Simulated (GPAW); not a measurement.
# Local fields in the dielectric function of MgSe (Fm-3m), part 2 of 2

Aim: the dielectric function of MgSe (Fm-3m), with and without local fields.

GPAW 26.7.0; PBE and many-body steps on it, plane waves.

So far. Step 4 (ALDA response): The static value is 6.49. Step 5 (RPA response, local-field cutoff (8×8×8 mesh, 53 bands …): The static value is 6.12.

The database entry behind the starting cell differs from later determinations by our own check (0.1 to 0.3 % short, probably kX units), so it need not match the best structure at ambient conditions.

## Step 7: RPA response, scissors (8×8×8 mesh, 53 bands, screening to 50 eV, broadening 0.2 eV)

Level of this step: linear response, RPA, on PBE, plane waves, PAW (GPAW).

run.py reads:

```python
import json
import numpy as np
from gpaw.mpi import world
from gpaw.response.df import DielectricFunction

df = DielectricFunction('full.gpw',
    ecut=50,
    nbands=53,
    eta=0.2,
    frequencies={'type': 'nonlinear', 'domega0': 0.05, 'omega2': 10.0},
    intraband=False,
    eshift=1.0,
    txt='df.txt')
res = {'optical': {}, 'eels': []}
for d in 'x':
    y0, y = df.get_dielectric_function(direction=d, xc='RPA', filename=None)
    res['optical'][d] = [y0.real, y0.imag, y.real, y.imag]
res['w'] = df.get_frequencies()
for q_c in []:
    res['eels'].append(df.get_eels_spectrum(q_c=q_c, xc='RPA', filename=None))

if world.rank == 0:
    with open('result.json', 'w') as f:
        json.dump(res, f, default=lambda x: x.tolist())
```

Launch:

```
mpirun -n 4 gpaw python run.py
```

Numbers of over 12 decimals in the logs are rounded to 6 here.

The log of the run:

```text
Using integrator: PointIntegrator
NonLinearFrequencyDescriptor(from 0.000 to 131.609 eV, 409 points)
Nonperiodic BCs:  [False False False]
Using integrator: PointIntegrator
NonLinearFrequencyDescriptor(from 0.000 to 131.609 eV, 409 points)
Nonperiodic BCs:  [False False False]

Calculating chi0 body with:
    Ground state adapter containing:
    Number of spins: 1
    Number of kpoints: 512
    Number of irreducible kpoints: 29
    Number of completely occupied states: 8
    Number of partially occupied states: 8
    Occupied states memory: 0.9765625 M / cpu

[...]
Ground state adapter containing:
    Number of spins: 1
    Number of kpoints: 512
    Number of irreducible kpoints: 29
    Number of completely occupied states: 8
    Number of partially occupied states: 8
    Occupied states memory: 0.9765625 M / cpu

    Linear response parametrization:
    Number of frequency points: 409
    Planewave cutoff: 50.0
    Number of bands: 53
    Number of planewaves: 27
    Broadening (eta): 0.2
Integrating chi0 head and wings.

Symmetries of q_c:
    Direct symmetries (Uq -> q): 48
    Indirect symmetries (TUq -> q): 0
In total 48 allowed symmetries.

  [... matrices ...]
29 groups of equivalent kpoints. 94.3359375% reduction.

Integral kind: spectral function wings
```

It took 3.4 s on 4 MPI ranks of Arm Neoverse V2, shared host; peak memory 0.62 GiB.

This step gave:

```yaml
eps_at_zero_frequency: 5.465
the_same_without_local_fields: 6.235
```

The static value is 5.47.

The ε₂ has structure finer than the step of the table below, so its rows give means over 2.5 eV, whole bins alone (the curve runs from 0 to 39.8 eV). Peaks (eV: height): xx, no local fields 6.20: 16.2, 7.80: 14.1; xx, local fields 6.40: 13.2, 8.00: 9.32.

RPA, broadening 0.2 eV. Table of ε₂ by photon energy; means over each step:

```csv
photon energy (eV),"xx, no local fields","xx, local fields"
2.5,0.329,0.293
5.0,6.66,5.39
7.5,10.1,7.82
10.0,3.43,3.55
12.5,1.26,1.68
15.0,0.447,0.615
17.5,0.322,0.360
20.0,0.273,0.268
22.5,0.181,0.257
25.0,0.107,0.194
27.5,0.0807,0.167
30.0,0.0585,0.137
32.5,0.0374,0.116
35.0,0.0262,0.0887
37.5,0.0187,0.0619
```

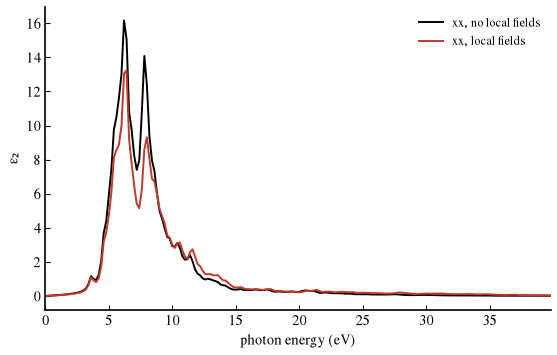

ε₂, plotted against photon energy.

## Step 8: RPA response, tetrahedron integration (8×8×8 mesh, 53 bands, screening to 50 eV, broadening 0.2 eV)

run.py: that of step 7 with these lines changed.

```diff
@@ -11,3 +11,3 @@
     intraband=False,
-    eshift=1.0,
+    integrationmode='tetrahedron integration',
     txt='df.txt')
```

Launch:

```
mpirun -n 4 gpaw python run.py
```

The log of the run:

```text
Using integrator: TetrahedronIntegrator
NonLinearFrequencyDescriptor(from 0.000 to 131.609 eV, 409 points)
Nonperiodic BCs:  [False False False]
Using integrator: TetrahedronIntegrator
NonLinearFrequencyDescriptor(from 0.000 to 131.609 eV, 409 points)
Nonperiodic BCs:  [False False False]

Calculating chi0 body with:
    Ground state adapter containing:
    Number of spins: 1
    Number of kpoints: 512
    Number of irreducible kpoints: 29
    Number of completely occupied states: 8
    Number of partially occupied states: 8
    Occupied states memory: 0.9765625 M / cpu

[...]
Ground state adapter containing:
    Number of spins: 1
    Number of kpoints: 512
    Number of irreducible kpoints: 29
    Number of completely occupied states: 8
    Number of partially occupied states: 8
    Occupied states memory: 0.9765625 M / cpu

    Linear response parametrization:
    Number of frequency points: 409
    Planewave cutoff: 50.0
    Number of bands: 53
    Number of planewaves: 27
    Broadening (eta): 0.2
Integrating chi0 head and wings.

Symmetries of q_c:
    Direct symmetries (Uq -> q): 48
    Indirect symmetries (TUq -> q): 0
In total 48 allowed symmetries.

  [... matrices ...]
29 groups of equivalent kpoints. 94.3359375% reduction.
```

Wall time 4.4 s (4 MPI ranks); peak memory 0.93 GiB.

Numbers from this step:

| Item | Value |
| --- | --- |
| ε at zero frequency | 6.163 |
| the same without local fields | 7.103 |

The static value is 6.16.

## Step 9: RPA response, more bands than the file holds (8×8×8 mesh, 159 bands, screening to 30 eV, broadening 0.2 eV)

run.py: that of step 8 with these lines changed.

```diff
@@ -6,4 +6,4 @@
 df = DielectricFunction('full.gpw',
-    ecut=50,
-    nbands=53,
+    ecut=30,
+    nbands=159,
     eta=0.2,
@@ -11,3 +11,2 @@
     intraband=False,
-    integrationmode='tetrahedron integration',
     txt='df.txt')
```

Launch:

```
mpirun -n 4 gpaw python run.py
```

The log of the run:

```text

--- the script ended with ---
AssertionError: (159, 61)
```

Elapsed: 12 s, on 4 MPI ranks; peak memory 0.55 GiB.

The run stopped with an error after 12 s.

The fault put into this input: more bands than the file holds.

## Step 10: The runs together

Times are wall times on 4 MPI ranks of Arm Neoverse V2, shared host, good to a factor of about two.

```csv
run,ε(0),without local fields,time
RPA response,6.20,7.16,8.6 s
ALDA response,6.49,7.16,4.6 s
"RPA response, local-field cutoff (8×8×8 mesh, 53 bands, screening to 100 eV, broadening 0.2 eV)",6.12,7.16,5.7 s
"RPA response, fewer bands (8×8×8 mesh, 10 bands, screening to 50 eV, broadening 0.2 eV)",5.65,6.17,2.8 s
"RPA response, scissors (8×8×8 mesh, 53 bands, screening to 50 eV, broadening 0.2 eV)",5.47,6.24,3.4 s
"RPA response, tetrahedron integration (8×8×8 mesh, 53 bands, screening to 50 eV, broadening 0.2 eV)",6.16,7.10,4.4 s
```

## Step 11: Outcome

| Property | Result |
| --- | --- |
| RPA response | ε(0) 6.20 |
| ALDA response | ε(0) 6.49 |
| RPA response, local-field cutoff (8×8×8 mesh, 53 bands, screening to 100 eV, broadening 0.2 eV) | ε(0) 6.12 |
| RPA response, fewer bands (8×8×8 mesh, 10 bands, screening to 50 eV, broadening 0.2 eV) | ε(0) 5.65 |
| RPA response, scissors (8×8×8 mesh, 53 bands, screening to 50 eV, broadening 0.2 eV) | ε(0) 5.47 |
| RPA response, tetrahedron integration (8×8×8 mesh, 53 bands, screening to 50 eV, broadening 0.2 eV) | ε(0) 6.16 |

In the optical limit the electronic ε(0) is 6.20, against 7.16 without local fields. ALDA response: ε(0) = 6.49. RPA response, local-field cutoff (8×8×8 mesh, 53 bands, screening to 100 eV, broadening 0.2 eV): ε(0) = 6.12. RPA response, fewer bands (8×8×8 mesh, 10 bands, screening to 50 eV, broadening 0.2 eV): ε(0) = 5.65. RPA response, scissors (8×8×8 mesh, 53 bands, screening to 50 eV, broadening 0.2 eV): ε(0) = 5.47. RPA response, tetrahedron integration (8×8×8 mesh, 53 bands, screening to 50 eV, broadening 0.2 eV): ε(0) = 6.16. ε(0) converges slowly with a Γ-centred mesh, and this one is not shown settled. Unless a shift is named, the levels are those of the density functional, and only a kernel with a long-range part can bind an exciton.

[Paths, hosts, dates, memory and timing lines, banners, echoed tables and standing remarks are left out of the program output.]

[Logs are printed without paths, hosts, clocks, repeated set-up lines and the standing remarks that a program may print on its own settings, such as how far it seeks lower states.]

[Runs of the session that timed out or met a known fault of the program may be left out.]

[Hosts, paths, dates, database ids (printed as entryN), source tags and the programs' standing remarks are cut or masked in the printed files.]
